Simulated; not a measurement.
Run report: C$_{12}$H$_{8}$N$_{2}$Ru, geometry relaxation

System: C$_{12}$H$_{8}$N$_{2}$Ru (Ru(C5H4CN)2).
Method: RKS PBE-D4/def2-SVP.

The geometry: GFN2-xTB start. Figures and captions count atoms from 1; the log counts them from 0 in places.

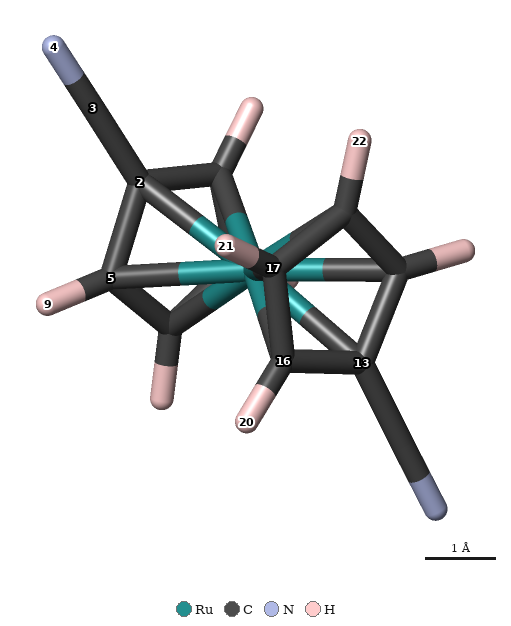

The structure as given in the input (stick view, seen at a tilt; atoms are numbered from 1 in the order of the input). Sticks mark near contacts.

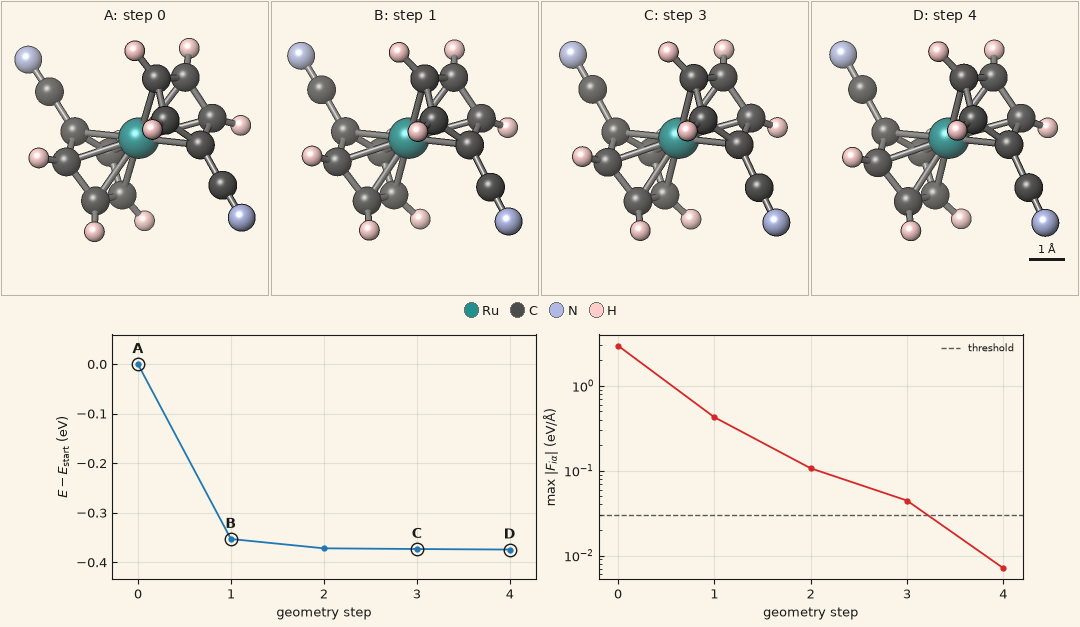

Frames of the relaxation (ball-and-stick view, seen at a tilt) above the curves, on which the letters mark them (the first geometry is step 0 here and step 1 in the log).

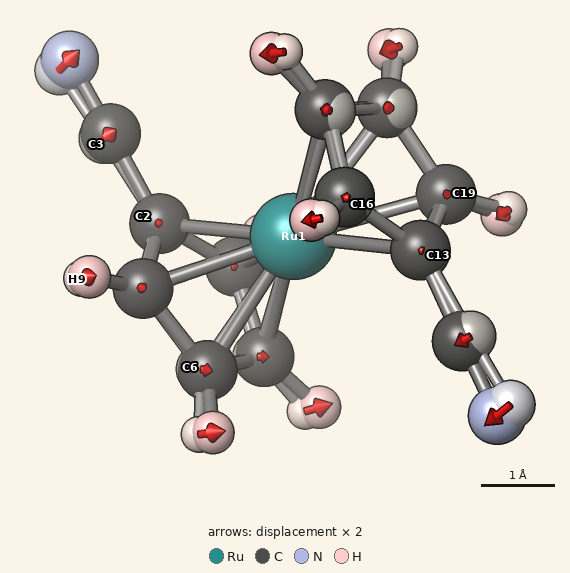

Start (faint) and end (solid) with the displacements as red arrows, magnified 2 times (ball-and-stick view, seen at a tilt). The two geometries are laid on each other by the best rigid fit. The largest moves after the best rigid fit, 0.26 Å, are those of N4 and N15. Largest moves by element: N 0.26 Å, H 0.23 Å, C 0.15 Å. Ru stays in place. Distances before and after: Ru1–C13 2.211 → 2.171 Å, Ru1–C17 2.224 → 2.188 Å, Ru1–C16 2.212 → 2.180 Å, C14–N15 1.148 → 1.175 Å. Among the angles that change: Ru1–C17–H21 129.6° → 124.5°, Ru1–C16–H20 130.4° → 125.3°, Ru1–C13–C14 128.9° → 124.0°. The energy falls by 0.374 eV in 4 geometry steps. The largest force component goes from 3 to 0.0071 eV/Å. (Atoms are counted from 1 in the order of the input.)

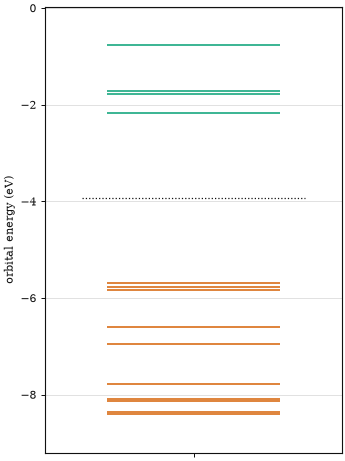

Orbital energies near the frontier; the dotted line parts filled from empty levels, and levels within 0.02 eV of each other stand side by side. Highest filled −5.69 eV, lowest empty −2.18 eV, 3.51 eV apart.

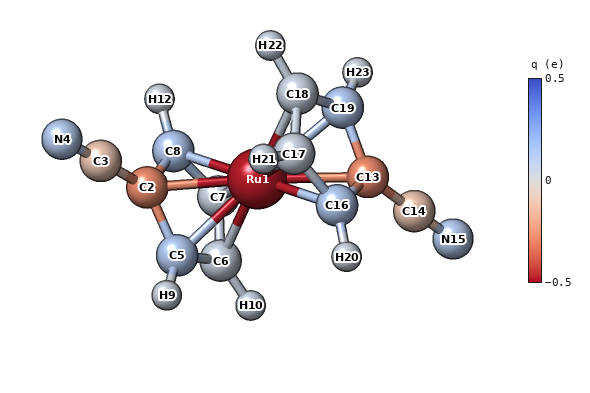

Mulliken charges, as the colour of each atom (ball-and-stick view, seen at a tilt; atoms are numbered from 1 in the order of the input; Mulliken charges depend strongly on the basis). By element: Ru −0.47, C −0.27 to +0.12, N +0.11 and H +0.03 to +0.05 e.

The input that produced these results follows, with the program's output.

Input file
```yaml
crystal:
  periodic: [false, false, false]
  atoms:
    - {symbol: Ru, position_ang: [-0.018030, 0.008120, -0.000010]}
    - {symbol: C, position_ang: [0.538210, 1.097800, 1.842060]}
    - {symbol: C, position_ang: [1.179470, 2.341790, 1.973310]}
    - {symbol: N, position_ang: [1.699690, 3.356790, 2.107240]}
    - {symbol: C, position_ang: [1.180320, -0.188230, 1.848260]}
    - {symbol: C, position_ang: [0.165590, -1.178000, 1.870800]}
    - {symbol: C, position_ang: [-1.101310, -0.524510, 1.865850]}
    - {symbol: C, position_ang: [-0.882130, 0.876480, 1.840460]}
    - {symbol: H, position_ang: [2.242060, -0.352500, 1.980360]}
    - {symbol: H, position_ang: [0.324710, -2.240440, 2.000070]}
    - {symbol: H, position_ang: [-2.059600, -1.010060, 1.994510]}
    - {symbol: H, position_ang: [-1.631390, 1.647170, 1.967900]}
    - {symbol: C, position_ang: [-0.456350, -1.134880, -1.841600]}
    - {symbol: C, position_ang: [-0.964220, -2.439100, -1.970190]}
    - {symbol: N, position_ang: [-1.376900, -3.502300, -2.104010]}
    - {symbol: C, position_ang: [0.932940, -0.766310, -1.840440]}
    - {symbol: C, position_ang: [1.005080, 0.649520, -1.867410]}
    - {symbol: C, position_ang: [-0.322830, 1.167900, -1.871680]}
    - {symbol: C, position_ang: [-1.229180, 0.077020, -1.848100]}
    - {symbol: H, position_ang: [1.759150, -1.454090, -1.966350]}
    - {symbol: H, position_ang: [1.908410, 1.231370, -1.993920]}
    - {symbol: H, position_ang: [-0.591710, 2.206980, -2.005300]}
    - {symbol: H, position_ang: [-2.301970, 0.129480, -1.981830]}
basis:
  gaussian: {orbitals: def2-SVP}
hamiltonian: {xc: pbe, dispersion: d4}
scf: {lower_state_search: "off"}
output: {orbitals: {seedname: orbitals}}
relax: {f_tol: 0.03, max_steps: 70}
```

Command:
```bash
dft run in.yaml --threads 4 --pin off --events-out ev --progress --plain --max-ram 6963MiB
```

What the program printed
```
Functional definition: PBE
  name "PBE"
  cite "Perdew, Burke & Ernzerhof, Phys. Rev. Lett. 77, 3865 (1996) doi:10.1103/PhysRevLett.77.3865"
  parent pbe
  parameter kappa = 0.804
  parameter beta = 0.06672455060314922
  exchange = pbe_x(kappa = kappa, mu = beta*pi^2/3)
  correlation = pbe_c(beta = beta)
these checks for a lower state are left out or cut short: stability, starts, cluster_reference, orbital_swaps, neighbouring_geometries, increment
3003 factors; their error is unknown
mean field evaluation 1: about -18086.6886 eV, gradient 8.9e1 eV
mean field evaluation 2: about -18058.3348 eV, gradient 1.4e2 eV
mean field evaluation 4: about -18105.5627 eV, gradient 2.9e1 eV
mean field evaluation 8: about -18107.2616 eV, gradient 4.4e-1 eV
mean field evaluation 16: about -18107.0958 eV, gradient 9.6e-3 eV
mean field -18107.09576721 eV, -665.4234960148 hartree, gradient 6.0e-6 eV, S^2 0.000000; 0 other end points of the search recorded, 0 dependent functions left out
the calculation of the forces begins
reference -18107.09582291 eV, -665.4234980616 hartree; 55, 55 occupied and 212, 212 virtual orbitals, 3003 factors
relax step   1: F+E_penalty+E_count = -18107.96336603 eV  Δ(F+E_penalty+E_count) = +0.000e0 eV  max|allowed force component| = 2.984e0 eV/Å  Δτ_max = 0.0000 Å  (24 SCF iters, accepted)
these checks for a lower state are left out or cut short: stability, starts, cluster_reference, orbital_swaps, neighbouring_geometries, increment
3003 factors; their error is unknown
mean field evaluation 32: about -18107.4340 eV, gradient 4.6e-1 eV
mean field -18107.43445586 eV, -665.4359425928 hartree, gradient 1.3e-6 eV, S^2 0.000000; 0 other end points of the search recorded, 0 dependent functions left out
the calculation of the forces begins
reference -18107.43451110 eV, -665.4359446230 hartree; 55, 55 occupied and 212, 212 virtual orbitals, 3003 factors
relax step   2: F+E_penalty+E_count = -18108.31613262 eV  Δ(F+E_penalty+E_count) = -3.528e-1 eV  max|allowed force component| = 4.279e-1 eV/Å  Δτ_max = 0.1960 Å  (31 SCF iters, accepted)
these checks for a lower state are left out or cut short: stability, starts, cluster_reference, orbital_swaps, neighbouring_geometries, increment
3003 factors; their error is unknown
mean field -18107.44867628 eV, -665.4364651839 hartree, gradient 1.4e-6 eV, S^2 0.000000; 0 other end points of the search recorded, 0 dependent functions left out
the calculation of the forces begins
reference -18107.44873157 eV, -665.4364672157 hartree; 55, 55 occupied and 212, 212 virtual orbitals, 3003 factors
relax step   3: F+E_penalty+E_count = -18108.33492600 eV  Δ(F+E_penalty+E_count) = -1.879e-2 eV  max|allowed force component| = 1.070e-1 eV/Å  Δτ_max = 0.0574 Å  (24 SCF iters, accepted)
these checks for a lower state are left out or cut short: stability, starts, cluster_reference, orbital_swaps, neighbouring_geometries, increment
3003 factors; their error is unknown
mean field -18107.44866162 eV, -665.4364646452 hartree, gradient 1.3e-6 eV, S^2 0.000000; 0 other end points of the search recorded, 0 dependent functions left out
the calculation of the forces begins
reference -18107.44871689 eV, -665.4364666760 hartree; 55, 55 occupied and 212, 212 virtual orbitals, 3003 factors
relax step   4: F+E_penalty+E_count = -18108.33635217 eV  Δ(F+E_penalty+E_count) = -1.426e-3 eV  max|allowed force component| = 4.455e-2 eV/Å  Δτ_max = 0.0239 Å  (25 SCF iters, accepted)
these checks for a lower state are left out or cut short: stability, starts, cluster_reference, orbital_swaps, neighbouring_geometries, increment
3003 factors; their error is unknown
mean field -18107.44918957 eV, -665.4364840467 hartree, gradient 1.4e-6 eV, S^2 0.000000; 0 other end points of the search recorded, 0 dependent functions left out
the calculation of the forces begins
reference -18107.44924481 eV, -665.4364860769 hartree; 55, 55 occupied and 212, 212 virtual orbitals, 3003 factors
relax step   5: F+E_penalty+E_count = -18108.33742909 eV  Δ(F+E_penalty+E_count) = -1.077e-3 eV  max|allowed force component| = 7.114e-3 eV/Å  Δτ_max = 0.0315 Å  (24 SCF iters, accepted)
Total energy: -18108.33748433 eV, -665.4691282772 hartree
Atom 0 at    -0.019932     0.009019    -0.000064 Å, force     0.001173    -0.000689    -0.000014 eV/Å
Atom 1 at     0.535971     1.066314     1.813354 Å, force    -0.002293     0.003975     0.002851 eV/Å
Atom 2 at     1.202573     2.327548     1.829197 Å, force     0.007114     0.001463     0.000465 eV/Å
Atom 3 at     1.749650     3.366615     1.854135 Å, force    -0.000643    -0.004568    -0.000356 eV/Å
Atom 4 at     1.173311    -0.239488     1.807171 Å, force     0.004054    -0.002925    -0.003510 eV/Å
Atom 5 at     0.133518    -1.229237     1.796920 Å, force    -0.000109     0.003122    -0.002789 eV/Å
Atom 6 at    -1.140026    -0.553935     1.790090 Å, force    -0.000715     0.001968    -0.002554 eV/Å
Atom 7 at    -0.902879     0.862727     1.796474 Å, force    -0.002668     0.001462    -0.003932 eV/Å
Atom 8 at     2.254473    -0.417381     1.832952 Å, force    -0.001141    -0.002863     0.001113 eV/Å
Atom 9 at     0.282562    -2.315932     1.790900 Å, force     0.000553     0.000420    -0.000994 eV/Å
Atom 10 at    -2.123016    -1.040154     1.784815 Å, force    -0.002606     0.002946     0.001331 eV/Å
Atom 11 at    -1.655811     1.658942     1.815817 Å, force    -0.000463    -0.000913     0.000997 eV/Å
Atom 12 at    -0.433912    -1.112393    -1.812898 Å, force    -0.004247    -0.001073    -0.003098 eV/Å
Atom 13 at    -0.938656    -2.446679    -1.828175 Å, force     0.003354    -0.006226    -0.000435 eV/Å
Atom 14 at    -1.355650    -3.544445    -1.852707 Å, force     0.002825     0.003587     0.000452 eV/Å
Atom 15 at     0.966943    -0.726692    -1.799076 Å, force     0.004996    -0.000998     0.003428 eV/Å
Atom 16 at     1.021475     0.707825    -1.792602 Å, force    -0.002107    -0.001825     0.002872 eV/Å
Atom 17 at    -0.327365     1.216353    -1.795636 Å, force    -0.001998    -0.000810     0.002533 eV/Å
Atom 18 at    -1.232987     0.101460    -1.804488 Å, force    -0.002829     0.000877     0.004012 eV/Å
Atom 19 at     1.815601    -1.419989    -1.817598 Å, force     0.001382     0.002790    -0.001094 eV/Å
Atom 20 at     1.935061     1.314800    -1.782638 Å, force    -0.000019    -0.000565     0.001040 eV/Å
Atom 21 at    -0.612873     2.275216    -1.795180 Å, force    -0.003959     0.000005    -0.001335 eV/Å
Atom 22 at    -2.328021     0.139505    -1.830782 Å, force     0.000346     0.000839    -0.000984 eV/Å
Dipole moment:    -0.096764     0.043658    -0.000357 e Å
Checks for a lower state left out: stability, starts, cluster_reference, orbital_swaps, neighbouring_geometries, increment
```

Trajectory as extended XYZ (Å, eV, eV/Å), 5 frames, from step=1 to step=5
```
23
Properties=species:S:1:pos:R:3:forces:R:3 step=1 energy=-18107.96337
Ru   -0.0180    0.0081    0.0000    0.0048   0.0076  -0.0049
C     0.5382    1.0978    1.8421   -0.1391  -0.2857  -0.1295
C     1.1795    2.3418    1.9733   -1.0362  -2.0131  -0.4796
N     1.6997    3.3568    2.1072    1.4585   2.8371   0.3808
C     1.1803   -0.1882    1.8483    0.2222   0.0310  -0.0154
C     0.1656   -1.1780    1.8708   -0.0575  -0.1454  -0.0227
C    -1.1013   -0.5245    1.8659   -0.0873  -0.1264  -0.0331
C    -0.8821    0.8765    1.8405   -0.0988   0.1937  -0.0240
H     2.2421   -0.3525    1.9804    0.5212  -0.0749  -0.1825
H     0.3247   -2.2404    2.0001    0.0893  -0.5571  -0.1772
H    -2.0596   -1.0101    1.9945   -0.5068  -0.2490  -0.1765
H    -1.6314    1.6472    1.9679   -0.3627   0.3844  -0.1865
C    -0.4563   -1.1349   -1.8416    0.1191   0.2995   0.1377
C    -0.9642   -2.4391   -1.9702    0.8238   2.1142   0.4697
N    -1.3769   -3.5023   -2.1040   -1.1611  -2.9839  -0.3772
C     0.9329   -0.7663   -1.8404    0.1281  -0.1759   0.0145
C     1.0051    0.6495   -1.8674    0.0583   0.1234   0.0267
C    -0.3228    1.1679   -1.8717    0.0374   0.1284   0.0345
C    -1.2292    0.0770   -1.8481   -0.2105  -0.0458   0.0219
H     1.7591   -1.4541   -1.9664    0.4014  -0.3455   0.1873
H     1.9084    1.2314   -1.9939    0.4784   0.3062   0.1802
H    -0.5917    2.2070   -2.0053   -0.1518   0.5588   0.1729
H    -2.3020    0.1295   -1.9818   -0.5308   0.0182   0.1827
23
Properties=species:S:1:pos:R:3:forces:R:3 step=2 energy=-18108.31613
Ru   -0.0172    0.0081    0.0000   -0.0004  -0.0030  -0.0023
C     0.5352    1.0877    1.8205    0.0120   0.0109  -0.0847
C     1.1876    2.3496    1.8770    0.2021   0.4021   0.0030
N     1.7246    3.3939    1.9556   -0.1190  -0.2390  -0.0456
C     1.1819   -0.2076    1.8130    0.3724  -0.0782  -0.0200
C     0.1575   -1.2044    1.8201    0.0221  -0.4279  -0.0986
C    -1.1182   -0.5446    1.8143   -0.3648  -0.2295  -0.1032
C    -0.8957    0.8679    1.8041   -0.2760   0.2627  -0.0292
H     2.2672   -0.3795    1.8307   -0.0962   0.0342   0.0205
H     0.3183   -2.2945    1.8131   -0.0205   0.1691   0.0259
H    -2.1007   -1.0431    1.8070    0.1498   0.0829   0.0282
H    -1.6627    1.6549    1.8160    0.0863  -0.0592   0.0192
C    -0.4510   -1.1259   -1.8198   -0.0013  -0.0101   0.0889
C    -0.9654   -2.4500   -1.8747   -0.1599  -0.4231  -0.0094
N    -1.3896   -3.5449   -1.9538    0.0938   0.2475   0.0487
C     0.9482   -0.7546   -1.8050    0.3104  -0.2234   0.0218
C     1.0189    0.6732   -1.8163    0.3375   0.2629   0.1014
C    -0.3196    1.1939   -1.8202   -0.0715   0.4223   0.1028
C    -1.2322    0.0930   -1.8118   -0.3781   0.0374   0.0266
H     1.7951   -1.4548   -1.8156   -0.0919   0.0491  -0.0205
H     1.9433    1.2729   -1.8056   -0.1439  -0.0968  -0.0272
H    -0.5956    2.2605   -1.8178    0.0371  -0.1649  -0.0278
H    -2.3296    0.1482   -1.8306    0.1001  -0.0262  -0.0183
23
Properties=species:S:1:pos:R:3:forces:R:3 step=3 energy=-18108.33493
Ru   -0.0174    0.0080    0.0000   -0.0077   0.0044  -0.0009
C     0.5325    1.0786    1.8072   -0.0078  -0.0280   0.0436
C     1.1889    2.3443    1.8407    0.0486   0.1015   0.0356
N     1.7275    3.3875    1.8986   -0.0466  -0.0967  -0.0391
C     1.1800   -0.2220    1.8069    0.0669  -0.0244  -0.0200
C     0.1503   -1.2215    1.8011   -0.0007  -0.0428  -0.0025
C    -1.1290   -0.5578    1.7951   -0.0373  -0.0252  -0.0073
C    -0.9040    0.8601    1.7972   -0.0529   0.0466  -0.0242
H     2.2630   -0.3931    1.8331   -0.0221   0.0121  -0.0019
H     0.3096   -2.3077    1.7978   -0.0021   0.0358   0.0036
H    -2.1089   -1.0527    1.7924    0.0301   0.0203   0.0039
H    -1.6668    1.6479    1.8167    0.0238  -0.0102  -0.0017
C    -0.4459   -1.1178   -1.8066    0.0140   0.0252  -0.0410
C    -0.9606   -2.4474   -1.8390   -0.0372  -0.1070  -0.0407
N    -1.3837   -3.5425   -1.8974    0.0370   0.1003   0.0416
C     0.9579   -0.7435   -1.7988    0.0641  -0.0318   0.0201
C     1.0267    0.6899   -1.7970    0.0326   0.0269   0.0033
C    -0.3170    1.2108   -1.8008   -0.0069   0.0438   0.0073
C    -1.2319    0.1043   -1.8050   -0.0703   0.0100   0.0236
H     1.8026   -1.4427   -1.8178   -0.0247   0.0080   0.0016
H     1.9471    1.2884   -1.7902   -0.0292  -0.0214  -0.0033
H    -0.5939    2.2730   -1.8030    0.0053  -0.0359  -0.0035
H    -2.3271    0.1558   -1.8312    0.0232  -0.0115   0.0018
23
Properties=species:S:1:pos:R:3:forces:R:3 step=4 energy=-18108.33635
Ru   -0.0182    0.0083    0.0000   -0.0005  -0.0002  -0.0002
C     0.5316    1.0728    1.8117    0.0041  -0.0028  -0.0248
C     1.1908    2.3380    1.8323   -0.0027  -0.0002   0.0410
N     1.7315    3.3798    1.8763   -0.0022  -0.0096  -0.0279
C     1.1788   -0.2288    1.8041   -0.0185   0.0016   0.0155
C     0.1458   -1.2260    1.7978   -0.0183   0.0209  -0.0034
C    -1.1331   -0.5595    1.7916    0.0248  -0.0002  -0.0045
C    -0.9063    0.8589    1.7942    0.0149  -0.0070   0.0134
H     2.2610   -0.4004    1.8278    0.0000   0.0046   0.0053
H     0.3031   -2.3114    1.7940   -0.0011  -0.0061  -0.0016
H    -2.1129   -1.0519    1.7884   -0.0047  -0.0032  -0.0006
H    -1.6660    1.6486    1.8113    0.0046   0.0038   0.0061
C    -0.4420   -1.1133   -1.8112    0.0031  -0.0006   0.0261
C    -0.9546   -2.4447   -1.8310    0.0039   0.0001  -0.0445
N    -1.3759   -3.5403   -1.8753    0.0023   0.0095   0.0298
C     0.9622   -0.7380   -1.7960   -0.0131   0.0138  -0.0155
C     1.0272    0.6963   -1.7936   -0.0272  -0.0009   0.0033
C    -0.3185    1.2150   -1.7972    0.0157  -0.0183   0.0050
C    -1.2324    0.1068   -1.8020    0.0148  -0.0063  -0.0134
H     1.8068   -1.4363   -1.8125   -0.0037  -0.0036  -0.0053
H     1.9454    1.2960   -1.7858    0.0037   0.0054   0.0016
H    -0.5971    2.2755   -1.7988   -0.0004   0.0055   0.0005
H    -2.3271    0.1545   -1.8260    0.0003  -0.0063  -0.0060
23
Properties=species:S:1:pos:R:3:forces:R:3 step=5 energy=-18108.33743
Ru   -0.0199    0.0090   -0.0001    0.0012  -0.0007   0.0000
C     0.5360    1.0663    1.8134   -0.0023   0.0040   0.0029
C     1.2026    2.3275    1.8292    0.0071   0.0015   0.0005
N     1.7496    3.3666    1.8541   -0.0006  -0.0046  -0.0004
C     1.1733   -0.2395    1.8072    0.0041  -0.0029  -0.0035
C     0.1335   -1.2292    1.7969   -0.0001   0.0031  -0.0028
C    -1.1400   -0.5539    1.7901   -0.0007   0.0020  -0.0026
C    -0.9029    0.8627    1.7965   -0.0027   0.0015  -0.0039
H     2.2545   -0.4174    1.8330   -0.0011  -0.0029   0.0011
H     0.2826   -2.3159    1.7909    0.0006   0.0004  -0.0010
H    -2.1230   -1.0402    1.7848   -0.0026   0.0029   0.0013
H    -1.6558    1.6589    1.8158   -0.0005  -0.0009   0.0010
C    -0.4339   -1.1124   -1.8129   -0.0042  -0.0011  -0.0031
C    -0.9387   -2.4467   -1.8282    0.0034  -0.0062  -0.0004
N    -1.3557   -3.5444   -1.8527    0.0028   0.0036   0.0005
C     0.9669   -0.7267   -1.7991    0.0050  -0.0010   0.0034
C     1.0215    0.7078   -1.7926   -0.0021  -0.0018   0.0029
C    -0.3274    1.2164   -1.7956   -0.0020  -0.0008   0.0025
C    -1.2330    0.1015   -1.8045   -0.0028   0.0009   0.0040
H     1.8156   -1.4200   -1.8176    0.0014   0.0028  -0.0011
H     1.9351    1.3148   -1.7826    0.0000  -0.0006   0.0010
H    -0.6129    2.2752   -1.7952   -0.0040   0.0000  -0.0013
H    -2.3280    0.1395   -1.8308    0.0003   0.0008  -0.0010
```

Key numbers

```tsv
quantity	value
outcome	converged
total energy	−18108.3375 eV
mean-field energy	−18107.4492 eV
dispersion energy	−0.8882 eV
HOMO	−5.69 eV
LUMO	−2.18 eV
largest force (length of the vector) at the end	0.007 eV/Å
dipole moment	0.51 D
hardware	4 threads of Arm Neoverse V1, 23 GiB of memory available, shared host
wall time	31 s (CPU time 2 min)
peak memory	0.57 GiB
```
